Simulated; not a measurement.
# Anharmonic phonons and stability of InAs (F-43m), part 3 of 3

How do the phonons of InAs change with temperature at fixed cell?

DFT PBEsol, scalar-relativistic, plane waves, PAW; PAW set soft_1.

So far. Step 2 (Probe on a coarse mesh): The start is under 1.6 GPa at this level and looks like a metal on this mesh. Step 4 (Tight relaxation): The residual pressure is 0.0080 GPa, small enough for phonons. The relaxed cell has a = 6.087 Å (conventional setting).

The database entry behind the starting cell differs from later determinations by our own check (about 0.4 % short), so it need not match the best structure at ambient conditions.

## Step 5: Self-consistent phonons (continued)

300 K; each column in its own order of rank; one wavevector of each set of like ones; translations left out; no LO-TO term. Modes at 300K, by row:

```
q1   q2   q3  rank  harmonic (cm⁻¹)  gaussian (cm⁻¹)  gaussian error (cm⁻¹)  hessian (cm⁻¹)  hessian error (cm⁻¹)  path integral (cm⁻¹)  path integral error (cm⁻¹)
 0    0    0     1            206.4            205.4                    0.6             198                   0.7                 196.6                         0.9
 0    0    0     2            206.4            205.4                    0.6             198                   0.7                 196.6                         0.9
 0    0    0     3            206.4            205.4                    0.6             198                   0.7                 196.6                         0.9
 0    0  0.5     1             40.7             40.3                    0.1            39.4                   0.1                  39.4                         0.1
 0    0  0.5     2             40.7             40.3                    0.1            39.4                   0.1                  39.4                         0.1
 0    0  0.5     3            147.2            145.7                    0.2           143.4                   0.2                   143                         0.3
 0    0  0.5     4            200.3            198.2                    0.1           195.9                   0.1                 195.3                         0.3
 0    0  0.5     5            209.2            207.3                    0.1           201.9                   0.2                 200.4                         0.6
 0    0  0.5     6            209.2            207.3                    0.1           201.9                   0.2                 200.4                         0.6
 0  0.5  0.5     1             48.6             48.6                    0.1            46.8                   0.1                  46.7                         0.1
 0  0.5  0.5     2             48.6             48.6                    0.1            46.8                   0.1                  46.7                         0.1
 0  0.5  0.5     3            164.5            162.7                    0.2           160.5                   0.6                 160.1                         0.4
 0  0.5  0.5     4            191.9            189.8                    0.2           187.7                   0.2                 187.4                         0.4
 0  0.5  0.5     5            209.8              208                    0.1             204                   0.1                 202.9                         0.5
 0  0.5  0.5     6            209.8              208                    0.1             204                   0.1                 202.9                         0.5
```

800 K; each column in its own order of rank; one wavevector of each set of like ones; translations left out; no LO-TO term. Modes at 800K, by row:

| q1 | q2 | q3 | rank | harmonic (cm⁻¹) | gaussian (cm⁻¹) | gaussian error (cm⁻¹) | hessian (cm⁻¹) | hessian error (cm⁻¹) | path integral (cm⁻¹) | path integral error (cm⁻¹) |
| --- | --- | --- | --- | --- | --- | --- | --- | --- | --- | --- |
| 0 | 0 | 0 | 1 | 206.4 | 202.2 | 0.5 | 185.4 | 1.5 | - | - |
| 0 | 0 | 0 | 2 | 206.4 | 202.2 | 0.5 | 185.4 | 1.5 | - | - |
| 0 | 0 | 0 | 3 | 206.4 | 202.2 | 0.5 | 185.4 | 1.5 | - | - |
| 0 | 0 | 0.5 | 1 | 40.7 | 39.3 | 0.5 | 37 | 0.6 | - | - |
| 0 | 0 | 0.5 | 2 | 40.7 | 39.3 | 0.5 | 37 | 0.6 | - | - |
| 0 | 0 | 0.5 | 3 | 147.2 | 143.2 | 0.3 | 137.6 | 0.6 | - | - |
| 0 | 0 | 0.5 | 4 | 200.3 | 194.8 | 0.6 | 188.8 | 1 | - | - |
| 0 | 0 | 0.5 | 5 | 209.2 | 203.5 | 0.4 | 190.6 | 1 | - | - |
| 0 | 0 | 0.5 | 6 | 209.2 | 203.5 | 0.4 | 190.6 | 1 | - | - |
| 0 | 0.5 | 0.5 | 1 | 48.6 | 48.2 | 0.5 | 43.7 | 0.8 | - | - |
| 0 | 0.5 | 0.5 | 2 | 48.6 | 48.2 | 0.5 | 43.7 | 0.8 | - | - |
| 0 | 0.5 | 0.5 | 3 | 164.5 | 159.6 | 0.5 | 154.1 | 0.7 | - | - |
| 0 | 0.5 | 0.5 | 4 | 191.9 | 186.8 | 0.3 | 181.3 | 0.8 | - | - |
| 0 | 0.5 | 0.5 | 5 | 209.8 | 204.1 | 0.5 | 194.2 | 1 | - | - |
| 0 | 0.5 | 0.5 | 6 | 209.8 | 204.1 | 0.5 | 194.2 | 1 | - | - |

By temperature, by row:

```csv
T (K),verdict,pressure (GPa),error (GPa),vibrational free energy (eV/cell),entropy (J/mol-cell/K),free energy beyond the Gaussian (eV/cell),"mean-square displacement of the first In, sum over three axes, rings (Å²)",rings doubtful
0,stable,0.1753,0.0056,0.05282,0,-4.29e-5,0.005297,false
100,stable,0.1296,0.0031,0.03782,32.66,-1.52e-4,0.01489,false
300,stable,0.1568,0.011,-0.08512,79.78,-0.00119,0.04385,false
800,stable,0.3489,0.028,-0.644,128.5,-,-,-
```

Lowest frequency on the supercell's wavevectors (translations apart) against temperature:

```csv
temperature (K),harmonic (cm⁻¹),gaussian (cm⁻¹),hessian (cm⁻¹),path integral (cm⁻¹)
0,40.7,40.2,40.1,40.1
100,40.7,40.4,40.1,40.0
300,40.7,40.3,39.4,39.4
800,40.7,39.3,37.0,-
```

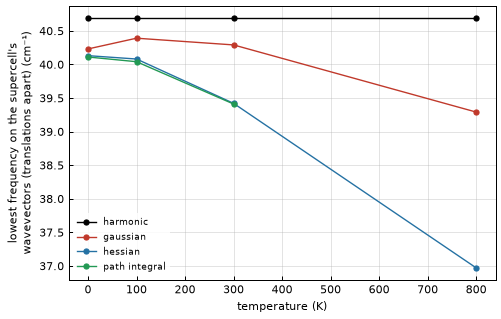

Lowest frequency on the supercell's wavevectors (translations apart) against temperature.

Free-energy Hessian at 800 K, interpolated by phonopy, no LO-TO term. The phonon branches at the labelled points (cm⁻¹):

| point | branch 1 | branch 2 | branch 3 | branch 4 | branch 5 | branch 6 |
| --- | --- | --- | --- | --- | --- | --- |
| Γ | 0 | 0 | 0 | 185 | 185 | 185 |
| X | 44 | 44 | 154 | 181 | 194 | 194 |
| U | 42 | 78 | 139 | 176 | 193 | 201 |
| jump to K | 42 | 78 | 139 | 176 | 193 | 201 |
| Γ | 0 | 0 | 0 | 185 | 185 | 185 |
| L | 37 | 37 | 138 | 189 | 191 | 191 |
| W | 58 | 79 | 136 | 173 | 198 | 199 |
| X | 44 | 44 | 154 | 181 | 194 | 194 |

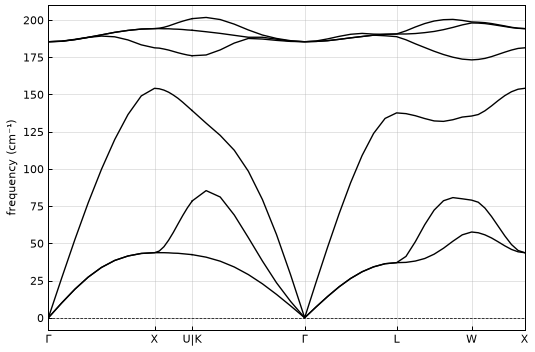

Phonon branches along the path.

On this path the spectrum ends at 202 cm⁻¹ (between K and Γ). No branch goes imaginary on this path.

## Step 6: Summary of results

```
0 K   : stable; softest mode 40.1 cm⁻¹ (harmonic 40.7); pressure 0.175 GPa
100 K : stable; softest mode 40.1 cm⁻¹ (harmonic 40.7); pressure 0.130 GPa
300 K : stable; softest mode 39.4 cm⁻¹ (harmonic 40.7); pressure 0.157 GPa
800 K : stable; softest mode 37.0 cm⁻¹ (harmonic 40.7); pressure 0.349 GPa
```

At fixed cell InAs is judged stable at 0 K, stable at 100 K, stable at 300 K and stable at 800 K. The crystal is harmonically stable on these wavevectors; at fixed cell its lowest frequency is 40.7 cm⁻¹ in the harmonic picture and 37.0 cm⁻¹ from the free energy at 800 K. At 800 K the largest relative shift among harmonically stable modes above 20 cm⁻¹ that exceeds three times its error is at q = (0, 0, 0): 206 cm⁻¹ becomes 185 ± 1.5 cm⁻¹, matching modes by rank. The pressure column includes 0.022 GPa of the lattice at rest on the supercell's coarser k-mesh; in the Gaussian the ions' motion adds +0.33 GPa at 800 K, from the supercell's own modes alone. The path-integral sampling failed its own checks at 800 K, so those columns are empty. The path-integral figures under 0 K were sampled at 5.4 K. The cell is held fixed, the 16-atom supercell samples only its own wavevectors, and linewidths are not included; the verdicts are statistical. The PAW files were made for PBE and are used here under another functional, for which the program regenerates the frozen cores. This functional closes the gap of a crystal that is a semiconductor, so the runs use smearing; on a Γ-centred mesh partly filled states at the band edge can then soften the optical modes and make the results hang on the k-mesh, which was not tested here.

Measured cost of this study's runs, whether or not they are used above (PBEsol, InAs, cutoff 420 eV), all on 4 threads of Arm Neoverse V1, shared host:

| run | atoms | k-mesh | supercell | runs | wall time |
| --- | --- | --- | --- | --- | --- |
| SCF | 2 | 6×6×6 | – | 1 | 1.2 s |
| cell relaxation | 2 | 12×12×12 | – | 2 | 5.7 to 8 s each |
| finite-displacement phonons, self-consistent phonons and interpolated qmesh | 2 in the unit cell | 8×8×8 | 2×2×2 | 1 | 70 min |

[Logs are printed without paths, hosts, clocks, repeated set-up lines and the standing remarks that a program may print on its own settings, such as how far it seeks lower states.]

[Hosts, paths, dates, database ids (printed as entryN), source tags and the programs' standing remarks are cut or masked in the printed files.]

[A step with changed settings may run another functional than the one named; its input shows which.]

[Pressures of single members of a volume series are the stress at the run's cutoff; with an incomplete basis they can lie off −dE/dV of the same runs, and they are not shown converged.]
